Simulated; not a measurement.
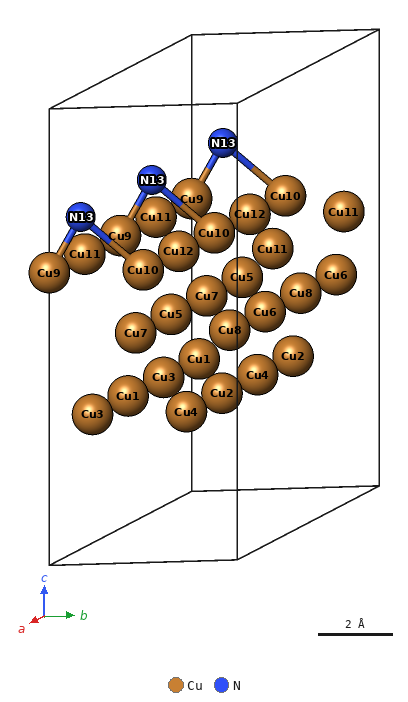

Fig. 1: The input geometry (ball-and-stick view of the 2 × 1 repeat of the cell, with the vacuum cut short, seen slightly off an axis; atoms are numbered from 1 in the order of the input). An atom can appear more than once, as a periodic image.

Geometry relaxation of Cu12N (part 1 of 3)

- system: Cu12N (slab, 13 atoms in the cell)
- method: DFT PBE, scalar-relativistic, plane waves, PAW, PAW set soft_1, no spin polarisation

The structure derives from an entry of the Crystallography Open Database. The input holds or restrains some coordinates. Forces given for the steps count only the free coordinates. Figures and captions count atoms from 1; the log counts them from 0 in places.

## Input file
```yaml
crystal:
  lattice:
    - [5.1319544695, 0.0, 0.0]
    - [-2.5659772347, 4.4444029416, 0.0]
    - [0.0, 0.0, 19.6215699228]
  atoms:
    - { symbol: Cu, position: [0.3333333333, 0.1666666667, 0.2038572864] }
    - { symbol: Cu, position: [0.3333333333, 0.6666666667, 0.2038572864] }
    - { symbol: Cu, position: [0.8333333333, 0.1666666667, 0.2038572864] }
    - { symbol: Cu, position: [0.8333333333, 0.6666666667, 0.2038572864] }
    - { symbol: Cu, position: [0.1666666667, 0.3333333333, 0.3088787979] }
    - { symbol: Cu, position: [0.1666666667, 0.8333333333, 0.3088787979] }
    - { symbol: Cu, position: [0.6666666667, 0.3333333333, 0.3088787979] }
    - { symbol: Cu, position: [0.6666666667, 0.8333333333, 0.3088787979] }
    - { symbol: Cu, position: [0.0, 0.0, 0.4139103015] }
    - { symbol: Cu, position: [0.0, 0.5, 0.4139103015] }
    - { symbol: Cu, position: [0.5, 0.0, 0.4139103015] }
    - { symbol: Cu, position: [0.5, 0.5, 0.4139103015] }
    - { symbol: "N", position: [0.0, 0.1666666667, 0.491037] }
basis:
  ecutwfc: 420
kpoints:
  mp_grid: { grid: [6, 6, 1] }
hamiltonian:
  xc: pbe
  pseudopotentials: { kind: paw, paw: { folder: soft_1 } }
scf:
  occupations: { method: gaussian, width: 0.1 }
output:
  forces: true
  eigenvalues: true
  write_density: true
  write_potential: true
  elf: true
  volumetric_format: npy
relax:
  adjacent_minimum: "off"
  f_tol: 0.025
  max_steps: 16
  constraints:
    - { sites: [0, 1, 2, 3, 4, 5, 6, 7, 8, 9, 10, 11] }
    - { sites: [12], fix: xy }
efield:
  axis: 3
  dipole_correction: true
  ramp_width: 0.04
```

Machine: 4 threads of Intel Xeon (Sapphire Rapids), 32 GiB of memory available, shared host.

Run as:
```bash
dft run input.yaml --threads 4 --pin off --max-ram 12288MiB --backend cpu --events-out ev --progress --plain --runs-dir out
```

## Output
```
Engine: dft, x86_64-unknown-linux-gnu
Pseudopotentials: kind: paw
Pseudopotential: Cu, paw, valence charge 19, recommended cutoff 420 eV (normal), [file]
Pseudopotential: N, paw, valence charge 5, recommended cutoff 420 eV (normal), [file]
Functional definition: PBE
  parameter kappa = 0.804
  parameter beta = 0.06672455060314922
  exchange = pbe_x(kappa = kappa, mu = beta*pi^2/3)
  correlation = pbe_c(beta = beta)
Crystal: 13 atoms, lattice volume = 447.538 Å³
Basis set: ecut = 420 eV, 8735 PW (Γ), exchange–correlation on 72×72×270 points (8 copies of the dense FFT grid, shifted against one another)
Bands: 140, of which v1, the nominal top of the filled ones, is band 117 counted from 1 (116 counted from 0)
Symmetry: 1 space group operations
Space group: P1 (ITA 1), of the structure as read, at distance tolerance 7.6e-5 Å
k-points: 20 of 36 (time reversal used)
Non-local potential: Cu, projectors of the file, l = 0: 3, l = 1: 2, l = 2: 3, l = 3: 1
Non-local potential: N, projectors of the file, l = 0: 2, l = 1: 2, l = 2: 1
PAW form: soft (Blöchl's): semilocal exchange-correlation on the pseudo side does not see the compensation charge
PAW one-centre angular grid: Cu, 590 points (default); XC on 64 Gauss nodes
PAW one-centre angular grid: N, 110 points (default); XC on 64 Gauss nodes
Initial density: superposition of atomic densities (neutral atoms: chi_scale 0, normalization atom)
Initial wavefunctions: pseudopotential atomic-orbital guess
Functional: x = pbe(κ = 0.804, μ = 0.2195149727645171), c = pbe(β = 0.06672455060314922)
SCF iter   1: F=—  HF=-79893.672572 eV  |F-HF|=—  |Δ(HF+E_count)|=         —  Δρ=1.67e-1  dr2=1.02e2  ethr=3.10e-3  p=-0.000 e·Å  D=-2.89e-5 V/Å  ΔV_dip=0.00 eV  dr2_dipole=6.13e0  V_vac-E_F(+/−)=4.57/4.57 eV  ⟨swp⟩=7.9  Hψ=11941  notcnv=0  defer=104
efield: sawtooth ramp at fractional position 0.8274 (placed from the atoms, in the widest stretch of the axis that holds none; the zero of the levels goes with the place), width 0.0400; the density the first Hamiltonian is built on has a dipole p = -0.000 e·Å; the dipole correction subtracts the counter field D = -2.89e-5 V/Å, which shifts the + side's vacuum level by +0.00 eV against the − side's; the planar-averaged density in the ramp window peaks in size at 5.4e-5 e/Å³
preconditioner: auto → LDOS  [metal: Δε(μ)=0.011 eV  Ē_g=7.268 eV  σ=0.100 eV  W_gap=0.06  n_scr=92 (ndim 8)  ℏωp=20.5 eV  f_vac=0.609  D(μ)=7.65/eV (n_scr^D=52)  β→1.0]
SCF iter   2: F=—  HF=-79938.661432 eV  |F-HF|=—  |Δ(HF+E_count)|=    4.50e1  Δρ=2.67e-1  dr2=1.97e2  ethr=3.10e-3  p=-0.174 e·Å  D=-7.04e-2 V/Å  ΔV_dip=1.38 eV  dr2_dipole=3.48e0  V_vac-E_F(+/−)=5.02/3.64 eV  ⟨swp⟩=4.0  Hψ=8488  notcnv=0  defer=329
SCF iter   3: F=—  HF=-79890.556085 eV  |F-HF|=—  |Δ(HF+E_count)|=    4.81e1  Δρ=1.31e-1  dr2=4.49e1  ethr=3.10e-3  p=-0.196 e·Å  D=-7.92e-2 V/Å  ΔV_dip=1.55 eV  dr2_dipole=6.03e-1  V_vac-E_F(+/−)=6.03/4.47 eV  ⟨swp⟩=3.0  Hψ=6378  notcnv=0  defer=322
SCF iter   4: F=—  HF=-79880.280864 eV  |F-HF|=—  |Δ(HF+E_count)|=    1.03e1  Δρ=4.26e-2  dr2=5.20e0  ethr=3.10e-3  p=-0.215 e·Å  D=-8.68e-2 V/Å  ΔV_dip=1.70 eV  dr2_dipole=7.67e-2  V_vac-E_F(+/−)=6.19/4.49 eV  ⟨swp⟩=3.0  Hψ=6386  notcnv=0  defer=312
SCF iter   5: F=—  HF=-79879.557471 eV  |F-HF|=—  |Δ(HF+E_count)|=   7.23e-1  Δρ=1.54e-2  dr2=1.06e0  ethr=2.23e-3  p=-0.215 e·Å  D=-8.67e-2 V/Å  ΔV_dip=1.70 eV  dr2_dipole=1.31e-1  V_vac-E_F(+/−)=6.38/4.67 eV  ⟨swp⟩=2.1  Hψ=4612  notcnv=0  defer=308
SCF iter   6: F=—  HF=-79879.490551 eV  |F-HF|=—  |Δ(HF+E_count)|=   6.69e-2  Δρ=9.40e-3  dr2=5.81e-1  ethr=4.55e-4  p=-0.217 e·Å  D=-8.77e-2 V/Å  ΔV_dip=1.72 eV  dr2_dipole=1.16e-1  V_vac-E_F(+/−)=6.39/4.67 eV  ⟨swp⟩=1.8  Hψ=3256  notcnv=0  defer=308
SCF iter   7: F=—  HF=-79879.481355 eV  |F-HF|=—  |Δ(HF+E_count)|=   9.20e-3  Δρ=6.08e-3  dr2=1.78e-1  ethr=2.49e-4  p=-0.211 e·Å  D=-8.53e-2 V/Å  ΔV_dip=1.67 eV  dr2_dipole=1.24e-2  V_vac-E_F(+/−)=6.37/4.70 eV  ⟨swp⟩=1.3  Hψ=2518  notcnv=0  defer=308
SCF iter   8: F=—  HF=-79879.472929 eV  |F-HF|=—  |Δ(HF+E_count)|=   8.43e-3  Δρ=1.84e-3  dr2=2.23e-2  ethr=7.64e-5  p=-0.213 e·Å  D=-8.61e-2 V/Å  ΔV_dip=1.69 eV  dr2_dipole=2.94e-3  V_vac-E_F(+/−)=6.40/4.71 eV  ⟨swp⟩=2.0  Hψ=3796  notcnv=0  defer=308
SCF iter   9: F=—  HF=-79879.475515 eV  |F-HF|=—  |Δ(HF+E_count)|=   2.59e-3  Δρ=1.06e-3  dr2=4.84e-3  ethr=9.55e-6  p=-0.213 e·Å  D=-8.61e-2 V/Å  ΔV_dip=1.69 eV  dr2_dipole=2.08e-4  V_vac-E_F(+/−)=6.42/4.73 eV  ⟨swp⟩=2.0  Hψ=3702  notcnv=0  defer=308
SCF iter  10: F=—  HF=-79879.476077 eV  |F-HF|=—  |Δ(HF+E_count)|=   5.61e-4  Δρ=4.70e-4  dr2=1.09e-3  ethr=2.08e-6  p=-0.213 e·Å  D=-8.60e-2 V/Å  ΔV_dip=1.69 eV  dr2_dipole=2.22e-5  V_vac-E_F(+/−)=6.43/4.74 eV  ⟨swp⟩=2.3  Hψ=3592  notcnv=0  defer=308
SCF iter  11: F=—  HF=-79879.476296 eV  |F-HF|=—  |Δ(HF+E_count)|=   2.19e-4  Δρ=2.02e-4  dr2=2.01e-4  ethr=4.66e-7  p=-0.213 e·Å  D=-8.60e-2 V/Å  ΔV_dip=1.69 eV  dr2_dipole=2.38e-5  V_vac-E_F(+/−)=6.43/4.74 eV  ⟨swp⟩=2.0  Hψ=3680  notcnv=0  defer=308
SCF iter  12: F=—  HF=-79879.476336 eV  |F-HF|=—  |Δ(HF+E_count)|=   3.99e-5  Δρ=1.10e-4  dr2=4.12e-5  ethr=8.61e-8  p=-0.213 e·Å  D=-8.61e-2 V/Å  ΔV_dip=1.69 eV  dr2_dipole=2.53e-8  V_vac-E_F(+/−)=6.43/4.74 eV  ⟨swp⟩=2.0  Hψ=3836  notcnv=0  defer=308
SCF iter  13: F=-79879.476358 eV  HF=-79879.476350 eV  |F-HF|=8.54e-6  |Δ(HF+E_count)|=   1.40e-5  Δρ=3.76e-5  dr2=5.47e-6  ethr=6.71e-9  p=-0.213 e·Å  D=-8.61e-2 V/Å  ΔV_dip=1.69 eV  dr2_dipole=1.88e-7  V_vac-E_F(+/−)=6.43/4.74 eV  ⟨swp⟩=24.2  Hψ=32382  notcnv=0
WARN: efield: at this solve's end the planar-averaged density reaches -5.31e-5 e/Å³ inside the ramp window [0.7765, 0.9184] (bound 1e-5 e/Å³); by the running means of the window's planes the mean density over a ramp is at most 1.07e-5 e/Å³, which is held to the bound (the quickstart, § The vacuum guard, A window that rings); the window's nearer edge stands 5.60 Å from this solve's nearest atom along the axis. Its work functions, free energy, forces, stress, dipole, levels and responses can be off, and this figure does not tell by how much. A short vacuum, a low `basis.ecutwfc` or `basis.ecutrho_ratio` and negative occupations (`scf.occupations.method`) can put density there. See the manual's quickstart, § The vacuum guard
SCF 1 converged in 13 iterations: F = -79879.476358 eV  dr2 = 5.47e-6
  greatest PAW one-centre occupation: 1.000 electrons in one spin orbital (limit 2), on the Cu atom at site 11 (counted from 0), in its partial waves of l = 0
relax step   1: F+E_penalty+E_count = -79879.47635809 eV  Δ(F+E_penalty+E_count) = +0.000e0 eV  max|allowed force component| = 1.310e0 eV/Å  Δτ_max = 0.0000 Å  (13 SCF iters, dr2 threshold 1.56e-5 eV, accepted)
Initial density: handed on by an earlier stage of this run
Initial wavefunctions: those handed on with the density
iter 1 solved again at ethr=7.76e-6 eV; its pass at ethr=3.10e-3 eV (dr2=1.81e-2 eV) is discarded
SCF iter   1: F=—  HF=-79879.509253 eV  |F-HF|=—  |Δ(HF+E_count)|=         —  Δρ=2.05e-3  dr2=1.79e-2  ethr=7.76e-6  p=-0.213 e·Å  D=-8.61e-2 V/Å  ΔV_dip=1.69 eV  dr2_dipole=6.88e-4  V_vac-E_F(+/−)=6.43/4.75 eV  ⟨swp⟩=2.0  Hψ=7953  notcnv=0  defer=277
efield: sawtooth ramp at fractional position 0.8274 (handed on by an earlier solve), width 0.0400; the density the first Hamiltonian is built on has a dipole p = -0.213 e·Å; the dipole correction subtracts the counter field D = -8.61e-2 V/Å, which shifts the + side's vacuum level by +1.69 eV against the − side's; the planar-averaged density in the ramp window peaks in size at 5.4e-5 e/Å³
preconditioner: auto → LDOS  [metal: Δε(μ)=0.026 eV  Ē_g=8.227 eV  σ=0.100 eV  W_gap=0.14  n_scr=92 (ndim 8)  ℏωp=20.5 eV  f_vac=0.611  D(μ)=8.41/eV (n_scr^D=52)  β→1.0]
SCF iter   2: F=—  HF=-79879.507067 eV  |F-HF|=—  |Δ(HF+E_count)|=   2.19e-3  Δρ=6.70e-4  dr2=2.27e-3  ethr=7.66e-6  p=-0.208 e·Å  D=-8.40e-2 V/Å  ΔV_dip=1.65 eV  dr2_dipole=1.90e-5  V_vac-E_F(+/−)=6.39/4.74 eV  ⟨swp⟩=2.0  Hψ=3868  notcnv=0  defer=277
SCF iter   3: F=—  HF=-79879.507505 eV  |F-HF|=—  |Δ(HF+E_count)|=   4.38e-4  Δρ=7.61e-4  dr2=1.96e-3  ethr=9.74e-7  p=-0.208 e·Å  D=-8.41e-2 V/Å  ΔV_dip=1.65 eV  dr2_dipole=3.67e-6  V_vac-E_F(+/−)=6.39/4.74 eV  ⟨swp⟩=2.0  Hψ=3875  notcnv=0  defer=277
SCF iter   4: F=—  HF=-79879.507310 eV  |F-HF|=—  |Δ(HF+E_count)|=   1.95e-4  Δρ=4.89e-4  dr2=7.24e-4  ethr=8.41e-7  p=-0.207 e·Å  D=-8.36e-2 V/Å  ΔV_dip=1.64 eV  dr2_dipole=4.11e-6  V_vac-E_F(+/−)=6.38/4.74 eV  ⟨swp⟩=2.0  Hψ=3990  notcnv=0  defer=277
SCF iter   5: F=—  HF=-79879.507308 eV  |F-HF|=—  |Δ(HF+E_count)|=   1.85e-6  Δρ=1.81e-4  dr2=1.31e-4  ethr=3.11e-7  p=-0.207 e·Å  D=-8.36e-2 V/Å  ΔV_dip=1.64 eV  dr2_dipole=9.01e-6  V_vac-E_F(+/−)=6.38/4.74 eV  ⟨swp⟩=2.0  Hψ=3837  notcnv=0  defer=277
SCF iter   6: F=-79879.507335 eV  HF=-79879.507337 eV  |F-HF|=1.93e-6  |Δ(HF+E_count)|=   2.90e-5  Δρ=7.86e-5  dr2=2.55e-5  ethr=4.29e-8  p=-0.207 e·Å  D=-8.36e-2 V/Å  ΔV_dip=1.64 eV  dr2_dipole=1.62e-6  V_vac-E_F(+/−)=6.38/4.74 eV  ⟨swp⟩=18.8  Hψ=28533  notcnv=0
WARN: efield: at this solve's end the planar-averaged density reaches -5.34e-5 e/Å³ inside the ramp window [0.7765, 0.9184] (bound 1e-5 e/Å³); by the running means of the window's planes the mean density over a ramp is at most 1.08e-5 e/Å³, which is held to the bound (the quickstart, § The vacuum guard, A window that rings); the window's nearer edge stands 5.60 Å from this solve's nearest atom along the axis. Its work functions, free energy, forces, stress, dipole, levels and responses can be off, and this figure does not tell by how much. A short vacuum, a low `basis.ecutwfc` or `basis.ecutrho_ratio` and negative occupations (`scf.occupations.method`) can put density there. See the manual's quickstart, § The vacuum guard
SCF 2 converged in 6 iterations: F = -79879.507335 eV  dr2 = 2.55e-5
relax step   2: F+E_penalty+E_count = -79879.50733518 eV  Δ(F+E_penalty+E_count) = -3.098e-2 eV  max|allowed force component| = 8.096e-1 eV/Å  Δτ_max = 0.0291 Å  (6 SCF iters, dr2 threshold 1.00e-4 eV, accepted)
```

Cost: the PBE relaxation behind this (13 atoms in its input) needed 2 min of wall time on 4 threads of Intel Xeon Platinum 8488C (Sapphire Rapids). The machine was shared, and the program was a development build.
